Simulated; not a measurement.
# The crystal structure of YCu₅

YCu₅ (space group P6/mmm, No. 191), a = 5.052 Å and c = 4.084 Å. This is the relaxed structure, by PBE.

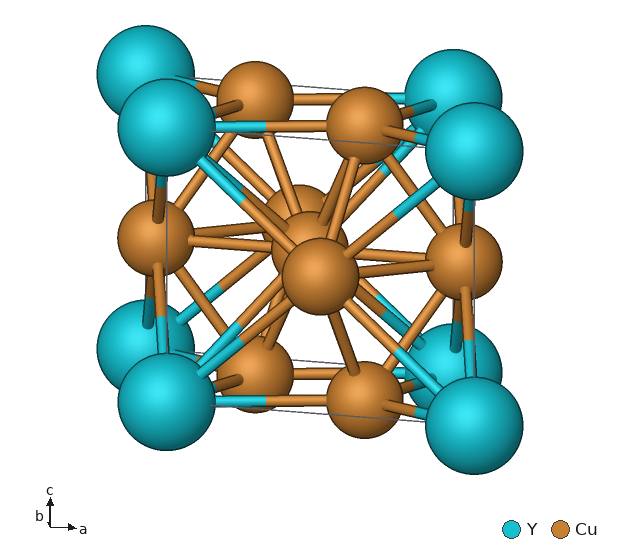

Around each Y lie six Cu, 2.92 Å away. Of the 5 Cu atoms in the cell, 2 have six Cu and three Y neighbours, six at 2.51 Å and three at 2.92 Å. The other 3 have eight Cu and four Y neighbours, eight at 2.51–2.53 Å and four at 3.25 Å, at the corners of a distorted icosahedron.

With 1 formula unit in a cell of 90.3 Å³ the density is 7.48 g/cm³. The structure is taken as given: this run doesn't tell whether it is the form that the compound takes at room conditions.

Cost of the run (cell relaxation, PBE, YCu5, 6 atoms, k-mesh 9×9×10, cutoff 420 eV): 65 s of wall time on 1 thread of Intel Xeon Platinum 8488C (Sapphire Rapids), shared host.
